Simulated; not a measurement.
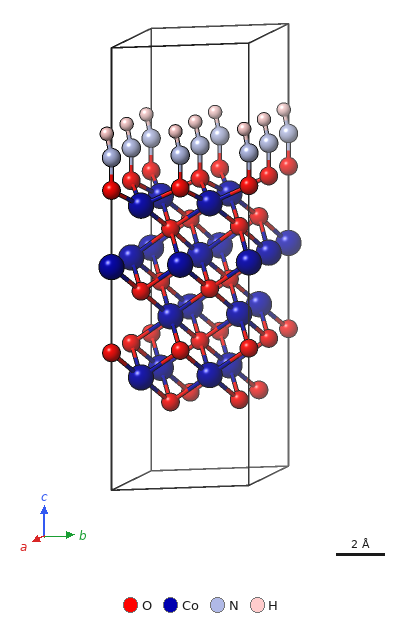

The input geometry (ball-and-stick view of the 2 × 2 repeat of the cell, with the vacuum cut short, seen slightly off an axis). An atom can appear more than once, as a periodic image.

## Co$_{4}$HNO$_{5}$: geometry relaxation (part 1 of 3)

- system: Co$_{4}$HNO$_{5}$ (slab, 11 atoms in the cell)
- method: DFT PBEsol, scalar-relativistic, plane waves, PAW, spin-polarised

The structure derives from an entry of the Crystallography Open Database. The input holds or restrains some coordinates. Forces given for the steps count only the free coordinates. It belongs to a series of runs on one base structure; here: NH put at a top O site.

## Input file
```yaml
crystal:
  lattice:
    - [2.9464519463, 0.0, 0.0]
    - [-1.4732259732, 2.5517022365, 0.0]
    - [0.0, 0.0, 29.6230717602]
  atoms:
    - { symbol: O, position: [0.3333333333, 0.6666666667, 0.2869385076], spin: 0.12 }
    - { symbol: Co, position: [0.6666666667, 0.3333333333, 0.3275448289], spin: 0.14 }
    - { symbol: O, position: [0.0, 0.0, 0.3681511501], spin: 0.13 }
    - { symbol: Co, position: [0.3333333333, 0.6666666667, 0.4087574715], spin: 2.58 }
    - { symbol: O, position: [0.6666666667, 0.3333333333, 0.4502287947], spin: 0.33 }
    - { symbol: Co, position: [0.0, 0.0, 0.4901225651], spin: 2.56 }
    - { symbol: O, position: [0.3333333333, 0.6666666667, 0.5333748633], spin: 0.11 }
    - { symbol: Co, position: [0.6666666667, 0.3333333333, 0.5717378697], spin: 0.22 }
    - { symbol: O, position: [0.0, 0.0, 0.5990313957] }
    - { symbol: "N", position: [0.0, 0.0, 0.6456167063], spin: 2.0 }
    - { symbol: H, position: [-0.0328589893, -0.078054748, 0.6793741778] }
basis:
  ecutwfc: 420
kpoints:
  mp_grid: { grid: [12, 12, 1] }
hamiltonian:
  xc: pbesol
scf:
  occupations: { method: gaussian, width: 0.1 }
output:
  forces: true
  eigenvalues: true
  populations: true
  write_density: true
  write_potential: true
  elf: true
  volumetric_format: npy
magnetization:
  spin_polarized: true
relax:
  adjacent_minimum: "off"
  f_tol: 0.03
  max_steps: 70
  constraints: [{ sites: [0, 1, 2, 3] }]
efield:
  axis: 3
  dipole_correction: true
  ramp_width: 0.04
```

Launched with:
```bash
dft run input.yaml --threads 4 --pin off --max-ram 10240MiB --backend cpu --events-out ev --progress --plain --runs-dir out
```

## The program's output
```
Engine: dft, x86_64-unknown-linux-gnu
Pseudopotentials: kind: paw
Pseudopotential: O, paw, valence charge 6, recommended cutoff 420 eV (normal), O.paw
Pseudopotential: Co, paw, valence charge 17, recommended cutoff 420 eV (normal), Co.paw
Pseudopotential: N, paw, valence charge 5, recommended cutoff 420 eV (normal), N.paw
Pseudopotential: H, paw, valence charge 1, recommended cutoff 420 eV (normal), H.paw
Functional definition: PBEsol
  exchange = pbesol_x
  correlation = pbesol_c
Crystal: 11 atoms, lattice volume = 222.720 Å³
Basis set: ecut = 420 eV, 4287 PW (Γ), exchange–correlation on 40×40×400 points (8 copies of the dense FFT grid, shifted against one another)
Bands: 68, of which v1, the nominal top of the filled ones, is band 52 counted from 1 (51 counted from 0)
Symmetry: 1 space group operations
k-points: 74 of 144 (time reversal used)
Non-local potential: O, projectors of the file, l = 0: 2, l = 1: 2, l = 2: 1
Non-local potential: Co, projectors of the file, l = 0: 3, l = 1: 2, l = 2: 3, l = 3: 1
Non-local potential: N, projectors of the file, l = 0: 2, l = 1: 2, l = 2: 1
Non-local potential: H, projectors of the file, l = 0: 2, l = 1: 1
PAW form: soft (Blöchl's): semilocal exchange-correlation on the pseudo side does not see the compensation charge
PAW frozen core: O, regenerated for the run's functional, and the local potential with it (the file was generated under x = pbe(κ = 0.804, μ = 0.2195149727645171), c = pbe(β = 0.06672455060314922))
PAW frozen core: Co, regenerated for the run's functional, and the local potential with it (the file was generated under x = pbe(κ = 0.804, μ = 0.2195149727645171), c = pbe(β = 0.06672455060314922))
PAW frozen core: N, regenerated for the run's functional, and the local potential with it (the file was generated under x = pbe(κ = 0.804, μ = 0.2195149727645171), c = pbe(β = 0.06672455060314922))
PAW one-centre angular grid: O, 110 points (default); XC on 64 Gauss nodes
PAW one-centre angular grid: Co, 590 points (default); XC on 64 Gauss nodes
PAW one-centre angular grid: N, 110 points (default); XC on 64 Gauss nodes
PAW one-centre angular grid: H, 110 points (default); XC on 64 Gauss nodes
Initial density: superposition of atomic densities (neutral atoms: chi_scale 0, normalization atom)
Starting moments: Σ|m| = 8.19 μB on 9 of 11 sites
Initial wavefunctions: pseudopotential atomic-orbital guess
Functional: x = pbesol(κ = 0.804, μ = 0.12345679012345678), c = pbesol(β = 0.046)
SCF iter   1: F=—  HF=-23542.486885 eV  |F-HF|=—  |Δ(HF+E_count)|=         —  Δρ=3.67e-2 (↑3.67e-2 ↓3.49e-2)  dr2=2.02e1  dr2_m=6.75e-1  M=6.553 μB ∫|m|=6.698 μB  β_m=1.00  ethr=3.10e-3  p=0.000 e·Å  D=3.74e-8 V/Å  ΔV_dip=-0.00 eV  dr2_dipole=1.12e1  V_vac-E_F(+/−)=5.37/5.37 eV  ⟨swp⟩=7.2  Hψ=43266  notcnv=0  defer=312
Mixer restart at iter 1: flushing history
efield: sawtooth ramp at fractional position 0.9632 (placed from the atoms, in the widest stretch of the axis that holds none; the zero of the levels goes with the place), width 0.0400; the density the first Hamiltonian is built on has a dipole p = 0.000 e·Å; the dipole correction subtracts the counter field D = 3.74e-8 V/Å, which shifts the + side's vacuum level by -0.00 eV against the − side's; the planar-averaged density in the ramp window peaks in size at 1.1e-5 e/Å³
preconditioner: auto → LDOS  [metal: Δε(μ)=0.002 eV  Ē_g=10.788 eV  σ=0.100 eV  W_gap=0.01  n_scr=22 (ndim 8)  ℏωp=21.1 eV  f_vac=0.546  D(μ)=13.33/eV (n_scr^D=156)]
spin=Collinear: LDOS preconditioning applied to the charge; magnetization (m = ρ↑ − ρ↓) channel mixes plain (no charge-response kernel on spin).
SCF iter   2: F=—  HF=-23550.174306 eV  |F-HF|=—  |Δ(HF+E_count)|=    7.69e0  Δρ=2.44e-2 (↑2.44e-2 ↓2.22e-2)  dr2=7.37e0  dr2_m=7.91e-2  M=6.128 μB ∫|m|=6.439 μB  β_m=0.45  ethr=3.10e-3  p=0.058 e·Å  D=4.67e-2 V/Å  ΔV_dip=-1.38 eV  dr2_dipole=3.88e0  V_vac-E_F(+/−)=4.20/5.58 eV  ⟨swp⟩=2.1  Hψ=17604  notcnv=0  defer=1057
density mixer auto → msr1: a metal under ldos (density of states about μ 3.11 of a free-electron gas's, 22 screened modes)
SCF iter   3: F=—  HF=-23557.343354 eV  |F-HF|=—  |Δ(HF+E_count)|=    7.17e0  Δρ=1.34e-2 (↑1.34e-2 ↓1.18e-2)  dr2=6.44e-1  dr2_m=1.61e-1  M=5.999 μB ∫|m|=6.463 μB  β_m=0.66  ethr=3.10e-3  p=0.156 e·Å  D=1.27e-1 V/Å  ΔV_dip=-3.75 eV  dr2_dipole=1.30e-1  V_vac-E_F(+/−)=2.75/6.51 eV  ⟨swp⟩=3.3  Hψ=17216  notcnv=0  defer=1050
SCF iter   4: F=—  HF=-23558.220428 eV  |F-HF|=—  |Δ(HF+E_count)|=   8.77e-1  Δρ=5.02e-3 (↑5.02e-3 ↓4.10e-3)  dr2=1.79e-1  dr2_m=2.27e-2  M=5.994 μB ∫|m|=6.482 μB  β_m=0.66  ethr=6.19e-4  p=0.247 e·Å  D=2.01e-1 V/Å  ΔV_dip=-5.95 eV  dr2_dipole=7.12e-2  V_vac-E_F(+/−)=2.23/8.18 eV  ⟨swp⟩=2.5  Hψ=17894  notcnv=0  defer=1126
SCF iter   5: F=—  HF=-23558.234778 eV  |F-HF|=—  |Δ(HF+E_count)|=         —  Δρ=3.58e-3 (↑2.99e-3 ↓3.58e-3)  dr2=3.58e-2  dr2_m=1.92e-2  M=5.926 μB ∫|m|=6.440 μB  β_m=0.66  ethr=1.72e-4  p=0.239 e·Å  D=1.94e-1 V/Å  ΔV_dip=-5.75 eV  dr2_dipole=9.96e-3  V_vac-E_F(+/−)=2.09/7.84 eV  ⟨swp⟩=2.1  Hψ=14428  notcnv=0  defer=1140
SCF iter   6: F=—  HF=-23558.235419 eV  |F-HF|=—  |Δ(HF+E_count)|=   6.41e-4  Δρ=1.97e-3 (↑1.97e-3 ↓1.87e-3)  dr2=6.19e-3  dr2_m=6.74e-3  M=5.888 μB ∫|m|=6.385 μB  β_m=0.83  ethr=3.44e-5  p=0.244 e·Å  D=1.98e-1 V/Å  ΔV_dip=-5.86 eV  dr2_dipole=2.38e-3  V_vac-E_F(+/−)=2.08/7.94 eV  ⟨swp⟩=2.1  Hψ=16273  notcnv=0  defer=1142
SCF iter   7: F=—  HF=-23558.237749 eV  |F-HF|=—  |Δ(HF+E_count)|=   2.33e-3  Δρ=1.59e-3 (↑1.59e-3 ↓1.45e-3)  dr2=7.39e-3  dr2_m=2.57e-3  M=5.839 μB ∫|m|=6.306 μB  β_m=0.81  ethr=5.95e-6  p=0.240 e·Å  D=1.95e-1 V/Å  ΔV_dip=-5.77 eV  dr2_dipole=7.93e-4  V_vac-E_F(+/−)=2.05/7.82 eV  ⟨swp⟩=2.1  Hψ=18198  notcnv=0  defer=1149
SCF iter   8: F=—  HF=-23558.236862 eV  |F-HF|=—  |Δ(HF+E_count)|=   8.86e-4  Δρ=1.11e-3 (↑7.24e-4 ↓1.11e-3)  dr2=1.74e-3  dr2_m=1.17e-3  M=5.823 μB ∫|m|=6.267 μB  β_m=0.90  ethr=5.95e-6  p=0.243 e·Å  D=1.97e-1 V/Å  ΔV_dip=-5.85 eV  dr2_dipole=2.54e-5  V_vac-E_F(+/−)=2.05/7.89 eV  ⟨swp⟩=2.4  Hψ=18584  notcnv=0  defer=1151
SCF iter   9: F=—  HF=-23558.237453 eV  |F-HF|=—  |Δ(HF+E_count)|=   5.90e-4  Δρ=9.25e-4 (↑6.32e-4 ↓9.25e-4)  dr2=2.53e-3  dr2_m=7.28e-4  M=5.803 μB ∫|m|=6.203 μB  β_m=0.78  ethr=1.67e-6  p=0.245 e·Å  D=1.99e-1 V/Å  ΔV_dip=-5.90 eV  dr2_dipole=4.80e-5  V_vac-E_F(+/−)=2.01/7.91 eV  ⟨swp⟩=3.0  Hψ=21547  notcnv=0  defer=1147
SCF iter  10: F=—  HF=-23558.236929 eV  |F-HF|=—  |Δ(HF+E_count)|=   5.24e-4  Δρ=2.85e-4 (↑2.85e-4 ↓2.61e-4)  dr2=1.59e-4  dr2_m=1.40e-4  M=5.799 μB ∫|m|=6.170 μB  β_m=0.89  ethr=1.67e-6  p=0.243 e·Å  D=1.98e-1 V/Å  ΔV_dip=-5.86 eV  dr2_dipole=6.79e-5  V_vac-E_F(+/−)=2.03/7.89 eV  ⟨swp⟩=2.3  Hψ=17252  notcnv=0  defer=1149
SCF iter  11: F=—  HF=-23558.236943 eV  |F-HF|=—  |Δ(HF+E_count)|=   1.40e-5  Δρ=1.52e-4 (↑1.49e-4 ↓1.52e-4)  dr2=1.35e-4  dr2_m=5.78e-6  M=5.798 μB ∫|m|=6.161 μB  β_m=0.79  ethr=1.53e-7  p=0.243 e·Å  D=1.97e-1 V/Å  ΔV_dip=-5.84 eV  dr2_dipole=5.09e-6  V_vac-E_F(+/−)=2.03/7.87 eV  ⟨swp⟩=2.8  Hψ=18126  notcnv=0  defer=1150
SCF iter  12: F=—  HF=-23558.236928 eV  |F-HF|=—  |Δ(HF+E_count)|=   1.53e-5  Δρ=7.08e-5 (↑4.14e-5 ↓7.08e-5)  dr2=1.39e-5  dr2_m=2.84e-6  M=5.797 μB ∫|m|=6.156 μB  β_m=0.85  ethr=1.30e-7  p=0.243 e·Å  D=1.97e-1 V/Å  ΔV_dip=-5.85 eV  dr2_dipole=7.44e-7  V_vac-E_F(+/−)=2.03/7.88 eV  ⟨swp⟩=2.0  Hψ=14856  notcnv=0  defer=1151
SCF iter  13: F=—  HF=-23558.236931 eV  |F-HF|=—  |Δ(HF+E_count)|=   2.98e-6  Δρ=7.22e-5 (↑2.98e-5 ↓7.22e-5)  dr2=2.59e-5  dr2_m=1.83e-6  M=5.797 μB ∫|m|=6.155 μB  β_m=0.73  ethr=1.34e-8  p=0.243 e·Å  D=1.97e-1 V/Å  ΔV_dip=-5.85 eV  dr2_dipole=1.32e-6  V_vac-E_F(+/−)=2.03/7.88 eV  ⟨swp⟩=2.8  Hψ=18495  notcnv=0  defer=1151
SCF iter  14: F=-23558.236930 eV  HF=-23558.236932 eV  |F-HF|=2.04e-6  |Δ(HF+E_count)|=   8.92e-7  Δρ=2.11e-5 (↑1.39e-5 ↓2.11e-5)  dr2=2.41e-6  dr2_m=1.58e-7  M=5.797 μB ∫|m|=6.155 μB  ethr=1.34e-8  p=0.243 e·Å  D=1.97e-1 V/Å  ΔV_dip=-5.85 eV  dr2_dipole=2.22e-7  V_vac-E_F(+/−)=2.03/7.88 eV  ⟨swp⟩=25.4  Hψ=108603  notcnv=0
SCF 1 converged in 14 iterations: F = -23558.236930 eV  dr2 = 2.41e-6
  greatest PAW one-centre occupation: 1.004 electrons in one spin orbital (limit 2), on the Co atom at site 5 (counted from 0), in its partial waves of l = 1
relax step   1: F+E_penalty+E_count = -23558.23692990 eV  Δ(F+E_penalty+E_count) = +0.000e0 eV  max|allowed force component| = 5.159e0 eV/Å  Δτ_max = 0.0000 Å  (14 SCF iters, dr2 threshold 2.25e-5 eV, accepted)
Initial density: handed on by an earlier stage of this run
Starting moments: Σ|m| = 8.19 μB on 9 of 11 sites; this step starts from the density that it was given
Initial wavefunctions: those handed on with the density
iter 1 solved again at ethr=1.07e-4 eV; its pass at ethr=3.10e-3 eV (dr2=1.11e-1 eV) is discarded
SCF iter   1: F=—  HF=-23558.760703 eV  |F-HF|=—  |Δ(HF+E_count)|=         —  Δρ=5.15e-3 (↑5.15e-3 ↓5.05e-3)  dr2=1.10e-1  dr2_m=4.43e-3  M=5.819 μB ∫|m|=6.168 μB  β_m=1.00  ethr=1.07e-4  p=0.243 e·Å  D=1.97e-1 V/Å  ΔV_dip=-5.85 eV  dr2_dipole=1.22e-3  V_vac-E_F(+/−)=2.04/7.88 eV  ⟨swp⟩=1.2  Hψ=34104  notcnv=0  defer=1034
efield: sawtooth ramp at fractional position 0.9632 (handed on by an earlier solve), width 0.0400; the density the first Hamiltonian is built on has a dipole p = 0.243 e·Å; the dipole correction subtracts the counter field D = 1.97e-1 V/Å, which shifts the + side's vacuum level by -5.85 eV against the − side's; the planar-averaged density in the ramp window peaks in size at 2.2e-5 e/Å³
preconditioner: auto → LDOS  [metal: Δε(μ)=0.001 eV  Ē_g=10.335 eV  σ=0.100 eV  W_gap=0.00  n_scr=22 (ndim 8)  ℏωp=21.1 eV  f_vac=0.558  D(μ)=9.29/eV (n_scr^D=90)]
spin=Collinear: LDOS preconditioning applied to the charge; magnetization (m = ρ↑ − ρ↓) channel mixes plain (no charge-response kernel on spin).
SCF iter   2: F=—  HF=-23558.750897 eV  |F-HF|=—  |Δ(HF+E_count)|=   9.81e-3  Δρ=3.13e-3 (↑3.13e-3 ↓2.81e-3)  dr2=3.99e-2  dr2_m=1.65e-3  M=5.806 μB ∫|m|=6.120 μB  β_m=0.43  ethr=1.06e-4  p=0.240 e·Å  D=1.95e-1 V/Å  ΔV_dip=-5.77 eV  dr2_dipole=3.36e-3  V_vac-E_F(+/−)=2.10/7.87 eV  ⟨swp⟩=2.0  Hψ=15297  notcnv=0  defer=1103
density mixer auto → msr1: a metal under ldos (density of states about μ 2.94 of a free-electron gas's, 22 screened modes)
SCF iter   3: F=—  HF=-23558.750016 eV  |F-HF|=—  |Δ(HF+E_count)|=   8.81e-4  Δρ=1.42e-3 (↑1.42e-3 ↓1.29e-3)  dr2=5.88e-3  dr2_m=1.81e-3  M=5.812 μB ∫|m|=6.092 μB  β_m=0.69  ethr=3.83e-5  p=0.238 e·Å  D=1.94e-1 V/Å  ΔV_dip=-5.73 eV  dr2_dipole=9.55e-4  V_vac-E_F(+/−)=2.15/7.88 eV  ⟨swp⟩=2.0  Hψ=13358  notcnv=0  defer=1128
SCF iter   4: F=—  HF=-23558.751559 eV  |F-HF|=—  |Δ(HF+E_count)|=   1.54e-3  Δρ=6.44e-4 (↑6.06e-4 ↓6.44e-4)  dr2=4.44e-4  dr2_m=7.30e-4  M=5.820 μB ∫|m|=6.068 μB  β_m=0.85  ethr=5.65e-6  p=0.237 e·Å  D=1.93e-1 V/Å  ΔV_dip=-5.72 eV  dr2_dipole=9.96e-5  V_vac-E_F(+/−)=2.16/7.87 eV  ⟨swp⟩=2.0  Hψ=13551  notcnv=0  defer=1114
SCF iter   5: F=—  HF=-23558.751611 eV  |F-HF|=—  |Δ(HF+E_count)|=   5.25e-5  Δρ=2.91e-4 (↑2.08e-4 ↓2.91e-4)  dr2=1.50e-4  dr2_m=9.78e-5  M=5.823 μB ∫|m|=6.055 μB  β_m=0.92  ethr=4.27e-7  p=0.238 e·Å  D=1.93e-1 V/Å  ΔV_dip=-5.73 eV  dr2_dipole=1.83e-5  V_vac-E_F(+/−)=2.16/7.89 eV  ⟨swp⟩=2.3  Hψ=16623  notcnv=0  defer=1102
SCF iter   6: F=—  HF=-23558.751662 eV  |F-HF|=—  |Δ(HF+E_count)|=   5.09e-5  Δρ=2.09e-4 (↑2.09e-4 ↓1.61e-4)  dr2=2.00e-4  dr2_m=1.30e-5  M=5.820 μB ∫|m|=6.041 μB  β_m=0.81  ethr=1.44e-7  p=0.238 e·Å  D=1.93e-1 V/Å  ΔV_dip=-5.73 eV  dr2_dipole=6.97e-6  V_vac-E_F(+/−)=2.14/7.87 eV  ⟨swp⟩=2.9  Hψ=20073  notcnv=0  defer=1100
SCF iter   7: F=—  HF=-23558.751626 eV  |F-HF|=—  |Δ(HF+E_count)|=   3.60e-5  Δρ=7.71e-5 (↑6.08e-5 ↓7.71e-5)  dr2=1.40e-5  dr2_m=6.27e-6  M=5.820 μB ∫|m|=6.038 μB  β_m=0.84  ethr=1.44e-7  p=0.238 e·Å  D=1.93e-1 V/Å  ΔV_dip=-5.73 eV  dr2_dipole=4.52e-6  V_vac-E_F(+/−)=2.15/7.88 eV  ⟨swp⟩=2.3  Hψ=17749  notcnv=0  defer=1087
SCF iter   8: F=—  HF=-23558.751628 eV  |F-HF|=—  |Δ(HF+E_count)|=   1.52e-6  Δρ=1.14e-4 (↑3.84e-5 ↓1.14e-4)  dr2=5.53e-5  dr2_m=5.78e-6  M=5.819 μB ∫|m|=6.036 μB  β_m=0.81  ethr=1.34e-8  p=0.238 e·Å  D=1.93e-1 V/Å  ΔV_dip=-5.72 eV  dr2_dipole=2.70e-6  V_vac-E_F(+/−)=2.16/7.88 eV  ⟨swp⟩=21.6  Hψ=106736  notcnv=0
SCF iter   9: F=-23558.751585 eV  HF=-23558.751628 eV  |F-HF|=4.25e-5  |Δ(HF+E_count)|=   2.78e-7  Δρ=9.62e-5 (↑1.03e-5 ↓9.62e-5)  dr2=4.13e-5  dr2_m=4.43e-6  M=5.818 μB ∫|m|=6.033 μB  ethr=1.34e-8  p=0.238 e·Å  D=1.93e-1 V/Å  ΔV_dip=-5.73 eV  dr2_dipole=3.86e-6  V_vac-E_F(+/−)=2.15/7.88 eV  ⟨swp⟩=17.7  Hψ=91959  notcnv=0
SCF 2 converged in 9 iterations: F = -23558.751585 eV  dr2 = 4.13e-5
relax step   2: F+E_penalty+E_count = -23558.75158506 eV  Δ(F+E_penalty+E_count) = -5.147e-1 eV  max|allowed force component| = 3.323e0 eV/Å  Δτ_max = 0.1053 Å  (9 SCF iters, dr2 threshold 1.00e-4 eV, accepted)
[... from here on the SCF iterations and repeated set-up lines of each step are left out, up to the last step ...]
SCF 3 converged in 7 iterations: F = -23559.356032 eV  dr2 = 2.34e-5
relax step   3: F+E_penalty+E_count = -23559.35603246 eV  Δ(F+E_penalty+E_count) = -6.044e-1 eV  max|allowed force component| = 3.701e0 eV/Å  Δτ_max = 0.1900 Å  (7 SCF iters, dr2 threshold 1.00e-4 eV, accepted)
SCF 4 converged in 6 iterations: F = -23560.012746 eV  dr2 = 3.23e-5
relax step   4: F+E_penalty+E_count = -23560.01274559 eV  Δ(F+E_penalty+E_count) = -6.567e-1 eV  max|allowed force component| = 2.775e0 eV/Å  Δτ_max = 0.1940 Å  (6 SCF iters, dr2 threshold 1.00e-4 eV, accepted)
SCF 5 converged in 10 iterations: F = -23560.612953 eV  dr2 = 2.02e-6
relax step   5: F+E_penalty+E_count = -23560.61295279 eV  Δ(F+E_penalty+E_count) = -6.002e-1 eV  max|allowed force component| = 9.832e-1 eV/Å  Δτ_max = 0.1950 Å  (10 SCF iters, dr2 threshold 1.00e-4 eV, accepted)
SCF 6 converged in 7 iterations: F = -23560.684141 eV  dr2 = 8.35e-6
relax step   6: F+E_penalty+E_count = -23560.68414136 eV  Δ(F+E_penalty+E_count) = -7.119e-2 eV  max|allowed force component| = 7.654e-1 eV/Å  Δτ_max = 0.1998 Å  (7 SCF iters, dr2 threshold 1.00e-4 eV, accepted)
SCF 7 converged in 6 iterations: F = -23560.699008 eV  dr2 = 2.24e-5
relax step   7: F+E_penalty+E_count = -23560.69900822 eV  Δ(F+E_penalty+E_count) = -1.487e-2 eV  max|allowed force component| = 2.967e-1 eV/Å  Δτ_max = 0.0580 Å  (6 SCF iters, dr2 threshold 7.36e-5 eV, accepted)
SCF 8 converged in 8 iterations: F = -23560.707836 eV  dr2 = 4.90e-6
relax step   8: F+E_penalty+E_count = -23560.70783613 eV  Δ(F+E_penalty+E_count) = -8.828e-3 eV  max|allowed force component| = 1.627e-1 eV/Å  Δτ_max = 0.0456 Å  (8 SCF iters, dr2 threshold 1.32e-5 eV, accepted)
SCF 9 converged in 9 iterations: F = -23560.719544 eV  dr2 = 1.23e-6
```

Timing: the PBEsol relaxation behind this (11 atoms in its input) took 56 min of wall time on 4 threads of Intel Xeon at 2.5 GHz (Skylake/Cascade Lake), with a peak memory of 1.9 GiB. The host was shared with other jobs. The program was a development build.
